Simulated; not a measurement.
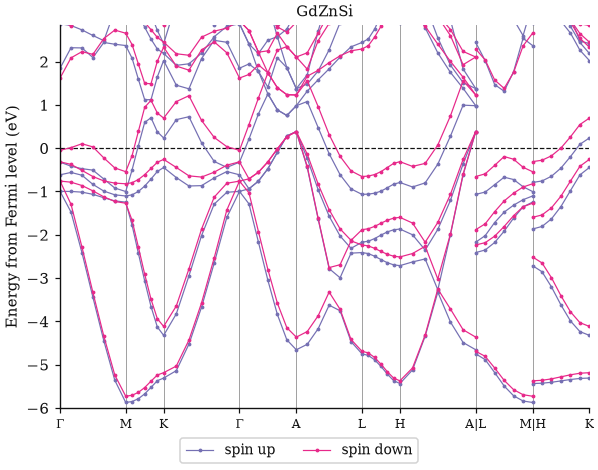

Band structure. Energies are counted from the Fermi level. The path has few k points, so lines between them are rough.

Q: Which Bravais lattice do the labels of the path belong to?

A: A hexagonal (primitive) lattice: the path Γ–M–K–Γ–A–L–H–A|L–M|H–K runs through the special points of its Brillouin zone.

The input:

```
crystal:
  lattice:
    - [4.1086139334, 0.0, 0.0]
    - [-2.0543069667, 3.5581640406, 0.0]
    - [0.0, 0.0, 4.1127776717]
  atoms:
    - { symbol: Gd, position: [0.6666666667, 0.3333333333, 0.0], spin: 7.84 }
    - { symbol: Si, position: [0.0, 0.0, 0.5] }
    - { symbol: Zn, position: [0.3333333333, 0.6666666667, 0.5] }
basis:
  ecutwfc: 420
  ecutrho_ratio: 4
kpoints:
  mp_grid: { grid: [8, 8, 8] }
  band_path:
    path:
      - [[0.0, 0.0, 0.0], [0.5, 0.0, 0.0], [0.33333333, 0.33333333, 0.0], [0.0, 0.0, 0.0], [0.0, 0.0, 0.5], [0.5, 0.0, 0.5], [0.33333333, 0.33333333, 0.5], [0.0, 0.0, 0.5]]
      - [[0.5, 0.0, 0.5], [0.5, 0.0, 0.0]]
      - [[0.33333333, 0.33333333, 0.5], [0.33333333, 0.33333333, 0.0]]
    npoints: 6
hamiltonian:
  xc: pbesol
  hubbard: { sites: [{ species: Gd, l: f, u_eff: 6.0 }] }
scf:
  occupations: { method: gaussian, width: 0.05 }
  lower_state_search: "off"
output:
  forces: true
  stress: true
  eigenvalues: true
  populations: true
  hubbard: { sites: [{ species: Gd, l: f }] }
  eigenstates:
    nscf_kmesh: { grid: [8, 8, 8] }
    top_band: c40
    exchange_couplings: { magnetic: [{ site: 0 }], antisymmetric: true }
    magnetocrystalline_anisotropy: {}
magnetization:
  spin_polarized: true
checkpoint:
  read: start.run
  write: ck
  compress: false
  write_wavefunctions: false
  write_every: 100000
```

Command:
```bash
dft run input.yaml --threads 4 --pin off --max-ram 9216MiB --backend cpu --events-out ev --progress --plain --runs-dir out
```

Q: Is there a gap at the Fermi level?

A: A metal: bands cross the Fermi level along this path.

Spin-orbit coupling is left out, which matters for Gd.

Run time: a run of the calculation behind this (3 atoms in its input, 2 SCF iterations) took 3.6 min of wall time on 4 threads of Arm Neoverse V2, with a peak memory of 2.3 GiB. The host was shared, so the time is rough. The program was a development build.
